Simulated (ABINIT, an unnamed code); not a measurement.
# SnS2 (P6_3mc): one start, several treatments of the self-energy

Aim: compare treatments of exchange, screening and correlation for the gap of SnS2 (P6_3mc).

Method: PBEsol and many-body steps on it, plane waves, in ABINIT 10.8.3.

### Step 1. Starting point

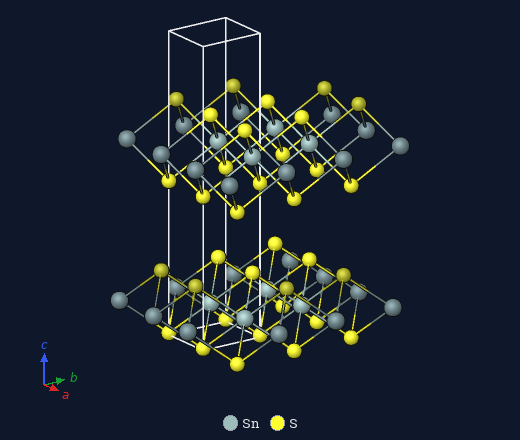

Start, viewed slightly off an axis; tin teal, sulfur yellow. 2×2×1 cells are drawn. Some periodic images of atoms are drawn too.

The cell and positions are those that the Materials Project relaxed with its own functionals (PBE, PBE+U or r2SCAN), kept fixed. This is not the form that SnS2 usually takes at ambient conditions.

### Step 2. Empty states on the mesh, 3×3×1 mesh, 765 bands

This step: ABINIT 10.8.3; DFT, PBEsol, plane waves, norm-conserving pseudopotentials.

The sums over transitions need many empty states on a uniform mesh; this step solves for them.

The input, run.abi:

```
acell 3*1.0 Angstrom
rprim 
  3.675846880480 -0.000000000020 0.000000000000
  -1.837923440222 3.183376778928 0.000000000000
  0.000000000000 0.000000000000 12.338948620000
ntypat 2
znucl 50 16
natom 6
typat 1 1 2 2 2 2
xred 
  0.333333333333 0.666666666667 0.625000000000
  0.666666666667 0.333333333333 0.125000000000
  0.666666666667 0.333333333333 0.743404120000
  0.333333333333 0.666666666667 0.243404120000
  0.000000000000 0.000000000000 0.006587810000
  0.000000000000 0.000000000000 0.506587810000
pp_dirpath "pseudos"
pseudos "Sn.upf, S.upf"
ecut 38
ngkpt 3 3 1
nshiftk 1
shiftk 0 0 0
kptopt 1
chksymbreak 0
iscf -2
irdden 1
istwfk *1
nband 765
nbdbuf 68
tolwfr 1e-09
nstep 60
prtvol 0
indata_prefix "in"
outdata_prefix "out"
tmpdata_prefix "tmp"
```

Run with:

```
$ OMP_NUM_THREADS=1 mpirun -n 8 abinit run.abi > log
```

Numbers of over 12 decimals in the logs are rounded to 6 here.

The log of the run:

```text
.Version 10.8.3 of ABINIT. v10.8.2 released Aug 2026.

 Symmetries : space group P6_3 m c (#186); Bravais hP (primitive hexag.)
[... echo of the input left out ...]
== DATASET  1 ==================================================================
-   mpi_nproc: 8, omp_nthreads: 1 (-1 if OMP is not activated)
-    --> not optimal distribution: autoparal keyword recommended in input file <--

--- !DatasetInfo
iteration_state: {dtset: 1, }
dimensions: {natom: 6, nkpt: 3, mband: 765, nsppol: 1, nspinor: 1, nspden: 1, mpw: 11033, }
cutoff_energies: {ecut:  38.0, pawecutdg:  -1.0, }
[...]
5.99765    5.99765    6.01516    6.04463    6.04467    6.06159    6.06168    6.06377
   6.06707    6.07010    6.07033    6.08284    6.08356    6.11671    6.12254    6.12330
   6.13023    6.13439    6.14501    6.15600    6.16878
 prteigrs : prtvol=0 or 1, do not print more k-points.

== END DATASET(S) ==============================================================
================================================================================

 -outvars: echo values of variables after computation  --------
            nband         765
             nkpt           3
          spgroup         186
 [... the other variables as echoed above ...]

 Calculation completed.
```

The job ended after 27 min (8 MPI ranks of Arm Neoverse N1, shared host; peak memory 1.3 GiB).

Numbers from this step:

| Quantity | Value |
| --- | --- |
| gap | 1.901 eV |
| k of the valence top | 0, 0, 0 |
| k of the conduction bottom | 0.3333, 0, 0 |
| least direct gap | 1.958 eV |
| k points computed | 3 |
| lowest point of the top converged band, above the valence top | 150.3094 eV |

On this mesh the gap is 1.901 eV.

The density comes from a self-consistent run that is not shown.

### Step 3. Screening, 3×3×1 mesh, 304 bands, screening to 141.5 eV

The RPA dielectric matrix is built and inverted for each q.

This step: RPA screening on PBEsol, plane waves, norm-conserving pseudopotentials.

Edit run.abi of step 2 so:

```diff
@@ -24,10 +24,11 @@
 chksymbreak 0
-iscf -2
-irdden 1
 istwfk *1
-nband 765
-nbdbuf 68
-tolwfr 1e-09
-nstep 60
-prtvol 0
+occopt 1
+irdwfk 1
+optdriver 3
+nband 304
+ecuteps 5.2
+inclvkb 2
+awtr 1
+symchi 1
 indata_prefix "in"
```

The log of the run:

```text
.Version 10.8.3 of ABINIT. v10.8.2 released Aug 2026.

 Symmetries : space group P6_3 m c (#186); Bravais hP (primitive hexag.)
[... echo of the input left out ...]
== DATASET  1 ==================================================================
-   mpi_nproc: 8, omp_nthreads: 1 (-1 if OMP is not activated)

--- !DatasetInfo
iteration_state: {dtset: 1, }
dimensions: {natom: 6, nkpt: 3, mband: 304, nsppol: 1, nspinor: 1, nspden: 1, mpw: 11033, }
cutoff_energies: {ecut:  38.0, pawecutdg:  -1.0, }
electrons: {nelect:   6.80000000E+01, charge:   0.00000000E+00, occopt:   1.00000000E+00, tsmear:   1.00000000E-02, }

 SCREENING: Calculation of the susceptibility and dielectric matrices

 Based on a program developped by R.W. Godby, V. Olevano, G. Onida, and L. Reining.
 Incorporated in ABINIT by V. Olevano, G.-M. Rignanese, and M. Torrent.
.Using double precision arithmetic ; gwpc =  8

[... cell and pseudopotentials left out ...]
--------------------------------------------------------------------------------

 ==== K-mesh for the wavefunctions ====
 Number of points in the irreducible wedge :     3
[... list of points left out ...]
 Together with 12 symmetry operations and time-reversal symmetry
 yields     9 points in the full Brillouin Zone.

 ==== Q-mesh for the screening function ====
 Number of points in the irreducible wedge :     3
[... list of points left out ...]
 Together with 12 symmetry operations and time-reversal symmetry
 yields     9 points in the full Brillouin Zone.

 setmesh: FFT mesh size selected  =    24x   24x   90
          total number of points  =        51840

 vcoul_init : cutoff-mode = AUXILIARY_FUNCTION
 q-points for optical limit:   1
     1)      0.000010    0.000020    0.000030

- screening: taking advantage of time-reversal symmetry
- Maximum band index for partially occupied states nbvw = 34
- Remaining bands to be divided among processors   nbcw = 270
- Number of bands treated by each node ~33

 Number of electrons calculated from density =   68.0000; Expected =   68.0000
 average of density, n =  0.069789
 r_s =    1.5067
 omega_plasma =   25.4830 [eV]

 calculating chi0 at frequencies [eV] :
  1    0.000000E+00    0.000000E+00
  2    0.000000E+00    2.548296E+01

--------------------------------------------------------------------------------
  q-point number  1        q = ( 0.000000, 0.000000, 0.000000) [r.l.u.]
--------------------------------------------------------------------------------
[... chi0 elements left out ...]
 For q-point:  0.000010 0.000020 0.000030
  dielectric constant =  12.3486
  dielectric constant without local fields =  13.9419

  Average fulfillment of the sum rule on Im[epsilon] for q-point    1 :     73.71  [%]
[... wings left out ...]
  q-point number  2        q = ( 0.333333, 0.000000, 0.000000) [r.l.u.]
--------------------------------------------------------------------------------
[... chi0 elements left out ...]
  Average fulfillment of the sum rule on Im[epsilon] for q-point    2 :     72.39  [%]

 [... 1 further q-points ...]
```

The job ended after 2.1 min (8 MPI ranks; peak memory 2.8 GiB; 17 min of CPU time).

This step gave:

| Quantity | Value |
| --- | --- |
| ε∞ with local fields, on this mesh, along the program's q direction | 12.35 |
| the same without local fields | 13.94 |
| plasma frequency | 25.48 eV |
| plane waves in the screening matrix | 575 |

Local fields lower ε∞ by 11 %. On a Γ-centred mesh this coarse the value itself is usually too large, while a short band sum pulls it down.

### Step 4. G0W0, Godby-Needs plasmon pole

The self-energy is evaluated for the states that the input lists, and the levels follow from it, in one-shot runs by the linearised quasiparticle equation.

This step: G0W0 on PBEsol, plane waves, norm-conserving pseudopotentials.

Edit run.abi of step 3 so:

```diff
@@ -27,8 +27,17 @@
 irdwfk 1
-optdriver 3
+optdriver 4
 nband 304
+gwcalctyp 0
+ecutsigx 38
+symsigma 1
+nkptgw 2
+kptgw 
+  0.0000000000 0.0000000000 0.0000000000
+  0.3333333333 0.0000000000 0.0000000000
+bdgw 
+  32 36
+  33 36
 ecuteps 5.2
-inclvkb 2
-awtr 1
-symchi 1
+irdscr 1
+ppmodel 1
 indata_prefix "in"
```

The log of the run:

```text
.Version 10.8.3 of ABINIT. v10.8.2 released Aug 2026.

 Symmetries : space group P6_3 m c (#186); Bravais hP (primitive hexag.)
[... echo of the input left out ...]
== DATASET  1 ==================================================================
-   mpi_nproc: 8, omp_nthreads: 1 (-1 if OMP is not activated)

--- !DatasetInfo
iteration_state: {dtset: 1, }
dimensions: {natom: 6, nkpt: 3, mband: 304, nsppol: 1, nspinor: 1, nspden: 1, mpw: 11033, }
cutoff_energies: {ecut:  38.0, pawecutdg:  -1.0, }
electrons: {nelect:   6.80000000E+01, charge:   0.00000000E+00, occopt:   1.00000000E+00, tsmear:   1.00000000E-02, }

 SIGMA: Calculation of the GW corrections

 Based on a program developped by R.W. Godby, V. Olevano, G. Onida, and L. Reining.
 Incorporated in ABINIT by V. Olevano, G.-M. Rignanese, and M. Torrent.
.Using double precision arithmetic ; gwpc =  8

[... cell and pseudopotentials left out ...]
--------------------------------------------------------------------------------

 ==== K-mesh for the wavefunctions ====
 Number of points in the irreducible wedge :     3
[... list of points left out ...]
 Together with 12 symmetry operations and time-reversal symmetry
 yields     9 points in the full Brillouin Zone.

 ==== Q-mesh for screening function ====
 Number of points in the irreducible wedge :     3
[... list of points left out ...]
 Together with 12 symmetry operations and time-reversal symmetry
 yields     9 points in the full Brillouin Zone.

 vcoul_init : cutoff-mode = AUXILIARY_FUNCTION
 q-points for optical limit:   1
     1)      0.000010    0.000020    0.000030
 setmesh: FFT mesh size selected  =    45x   45x  144
          total number of points  =       291600

 Number of electrons calculated from density =   68.0000; Expected =   68.0000
 average of density, n =  0.069789
 r_s =    1.5067
 omega_plasma =   25.4830 [eV]

 === KS Band Gaps ===
  >>>> For spin  1
   Minimum direct gap =   1.9581 [eV], located at k-point      :   0.0000  0.0000  0.0000
   Fundamental gap    =   1.9007 [eV], Top of valence bands at :   0.0000  0.0000  0.0000
                                       Bottom of conduction at :   0.3333  0.0000  0.0000
 SIGMA fundamental parameters:
 PLASMON POLE MODEL  1
 number of plane-waves for SigmaX                11033
 number of plane-waves for SigmaC and W            575
 number of plane-waves for wavefunctions         11033
 number of bands                                   304
 number of independent spin polarizations            1
 number of spinorial components                      1
 number of k-points in IBZ                           3
 number of q-points in IBZ                           3
 number of symmetry operations                      12
 number of k-points in BZ                            9
 number of q-points in BZ                            9
 number of frequencies for dSigma/dE                 9
 frequency step for dSigma/dE [eV]                0.25
 number of omega for Sigma on real axis              0
 max omega for Sigma on real axis  [eV]           0.00
 zcut for avoiding poles [eV]                     0.10

 EPSILON^-1 parameters (SCR file):
 dimension of the eps^-1 matrix on file            575
 dimension of the eps^-1 matrix used               575
 number of plane-waves for wavefunctions         11033
 number of bands                                   304
 number of q-points in IBZ                           3
 number of frequencies                               2
 number of real frequencies                          1
 number of imag frequencies                          1

 matrix elements of self-energy operator (all in [eV])

 Perturbative Calculation

--- !SelfEnergy_ee
iteration_state: {dtset: 1, }
kpoint     : [   0.000,    0.000,    0.000, ]
spin       : 1
KS_gap     :    1.958
QP_gap     :    3.035
Delta_QP_KS:    1.077
data: !SigmaeeData |
     Band     E0 <VxcDFT>   SigX SigC(E0)      Z dSigC/dE  Sig(E)    E-E0       E
       32   3.733 -13.600 -16.567   2.137   0.764  -0.309 -14.234  -0.634   3.099
       33   3.733 -13.600 -16.567   2.137   0.764  -0.309 -14.234  -0.634   3.099
       34   3.833 -13.191 -16.329   2.228   0.763  -0.310 -13.886  -0.695   3.138
       35   5.791 -12.841  -8.712  -3.647   0.792  -0.262 -12.458   0.382   6.173
       36   6.769 -13.733  -9.378  -3.767   0.785  -0.275 -13.272   0.461   7.230

--- !SelfEnergy_ee
iteration_state: {dtset: 1, }
kpoint     : [   0.333,    0.000,    0.000, ]
spin       : 1
KS_gap     :    1.982
QP_gap     :    3.021
Delta_QP_KS:    1.040
data: !SigmaeeData |
     Band     E0 <VxcDFT>   SigX SigC(E0)      Z dSigC/dE  Sig(E)    E-E0       E
       33   3.705 -13.124 -16.233   2.204   0.764  -0.308 -13.816  -0.691   3.014
       34   3.752 -13.474 -16.427   2.110   0.764  -0.309 -14.118  -0.645   3.107
       35   5.733 -12.635  -8.694  -3.440   0.790  -0.266 -12.239   0.395   6.129
       36   5.996 -12.763  -8.698  -3.540   0.789  -0.267 -12.349   0.414   6.410

== END DATASET(S) ==============================================================
================================================================================

 -outvars: echo values of variables after computation  --------
           etotal      0.0000000000E+00
            nband         304
             nkpt           3
          spgroup         186
 [... the other variables as echoed above ...]

 Calculation completed.
```

The job ended after 52 s (8 MPI ranks; peak memory 2.5 GiB).

This step gave:

- G0W0 gap on the points computed: 2.991 eV
- starting gap on the mesh: 1.901 eV
- k of the valence top: 0, 0, 0
- k of the conduction bottom: 0.3333, 0, 0
- Z at the valence top: 0.763
- Z at the conduction bottom: 0.79
- least direct G0W0 gap on the computed points: 3.022 eV

The gap on the mesh goes from 1.90 eV to 2.99 eV, a correction of +1.09 eV.

### Step 5. G0W0, Hybertsen-Louie plasmon pole

Edit run.abi of step 4 so:

```diff
@@ -41,3 +41,3 @@
 irdscr 1
-ppmodel 1
+ppmodel 2
 indata_prefix "in"
```

The log of the run:

```text
.Version 10.8.3 of ABINIT. v10.8.2 released Aug 2026.

 Symmetries : space group P6_3 m c (#186); Bravais hP (primitive hexag.)
[... echo of the input left out ...]
== DATASET  1 ==================================================================
-   mpi_nproc: 8, omp_nthreads: 1 (-1 if OMP is not activated)

--- !DatasetInfo
iteration_state: {dtset: 1, }
dimensions: {natom: 6, nkpt: 3, mband: 304, nsppol: 1, nspinor: 1, nspden: 1, mpw: 11033, }
cutoff_energies: {ecut:  38.0, pawecutdg:  -1.0, }
electrons: {nelect:   6.80000000E+01, charge:   0.00000000E+00, occopt:   1.00000000E+00, tsmear:   1.00000000E-02, }

 SIGMA: Calculation of the GW corrections

 Based on a program developped by R.W. Godby, V. Olevano, G. Onida, and L. Reining.
 Incorporated in ABINIT by V. Olevano, G.-M. Rignanese, and M. Torrent.
.Using double precision arithmetic ; gwpc =  8

[... cell and pseudopotentials left out ...]
--------------------------------------------------------------------------------

 ==== K-mesh for the wavefunctions ====
 Number of points in the irreducible wedge :     3
[... list of points left out ...]
 Together with 12 symmetry operations and time-reversal symmetry
 yields     9 points in the full Brillouin Zone.

 ==== Q-mesh for screening function ====
 Number of points in the irreducible wedge :     3
[... list of points left out ...]
 Together with 12 symmetry operations and time-reversal symmetry
 yields     9 points in the full Brillouin Zone.

 vcoul_init : cutoff-mode = AUXILIARY_FUNCTION
 q-points for optical limit:   1
     1)      0.000010    0.000020    0.000030
 setmesh: FFT mesh size selected  =    45x   45x  144
          total number of points  =       291600

 Number of electrons calculated from density =   68.0000; Expected =   68.0000
[...]
number of omega for Sigma on real axis              0
 max omega for Sigma on real axis  [eV]           0.00
 zcut for avoiding poles [eV]                     0.10

 EPSILON^-1 parameters (SCR file):
 dimension of the eps^-1 matrix on file            575
 dimension of the eps^-1 matrix used               575
 number of plane-waves for wavefunctions         11033
 number of bands                                   304
 number of q-points in IBZ                           3
 number of frequencies                               2
 number of real frequencies                          1
 number of imag frequencies                          1

 matrix elements of self-energy operator (all in [eV])

 Perturbative Calculation

--- !SelfEnergy_ee
iteration_state: {dtset: 1, }
kpoint     : [   0.000,    0.000,    0.000, ]
spin       : 1
KS_gap     :    1.958
QP_gap     :    3.198
Delta_QP_KS:    1.239
data: !SigmaeeData |
     Band     E0 <VxcDFT>   SigX SigC(E0)      Z dSigC/dE  Sig(E)    E-E0       E
       32   3.733 -13.600 -16.567   1.636   0.835  -0.197 -14.711  -1.111   2.622
       33   3.733 -13.600 -16.567   1.636   0.835  -0.197 -14.711  -1.111   2.622
       34   3.833 -13.191 -16.329   1.624   0.833  -0.200 -14.452  -1.261   2.572
[...]
--- !SelfEnergy_ee
iteration_state: {dtset: 1, }
kpoint     : [   0.333,    0.000,    0.000, ]
spin       : 1
KS_gap     :    1.982
QP_gap     :    3.099
Delta_QP_KS:    1.117
data: !SigmaeeData |
     Band     E0 <VxcDFT>   SigX SigC(E0)      Z dSigC/dE  Sig(E)    E-E0       E
[...]
35   5.733 -12.635  -8.694  -3.925   0.845  -0.184 -12.621   0.013   5.747
       36   5.996 -12.763  -8.698  -3.997   0.844  -0.185 -12.705   0.058   6.054

== END DATASET(S) ==============================================================
================================================================================

 -outvars: echo values of variables after computation  --------
           etotal      0.0000000000E+00
            nband         304
             nkpt           3
          spgroup         186
 [... the other variables as echoed above ...]

 Calculation completed.
```

Run time: 51 s. Hardware: 8 MPI ranks; peak memory 2.5 GiB.

Numbers from this step:

| Item | Value |
| --- | --- |
| G0W0 gap on the points computed | 3.099 eV |
| starting gap on the mesh | 1.901 eV |
| k of the valence top | 0.3333, 0, 0 |
| k of the conduction bottom | 0.3333, 0, 0 |
| Z at the valence top | 0.835 |
| Z at the conduction bottom | 0.845 |
| least direct G0W0 gap on the computed points | 3.099 eV |

Against G0W0 in ABINIT (3×3×1 mesh, 304 bands, screening to 141.5 eV, Godby-Needs plasmon pole), the gap moves by +0.108 eV.

[end of part 1 of 2]

[Paths, hosts, dates, memory and timing lines, banners, echoed tables and standing remarks are left out of the program output.]

[Logs are printed without paths, hosts, clocks, repeated set-up lines and the standing remarks that a program may print on its own settings, such as how far it seeks lower states.]

[Runs of the session that timed out or met a known fault of the program may be left out.]

[Hosts, paths, dates, database ids (printed as entryN), source tags and the programs' standing remarks are cut or masked in the printed files.]

[G0W0 gaps are taken among the corrected bands and points alone; a level outside them can change the order at an edge.]

[Where the unnamed code stands beside ABINIT at settings called matched, ABINIT's density can come from a denser mesh and the files from another edition; pairs whose starting gaps differed by over 0.03 eV were left out, so agreement reads better than it is.]
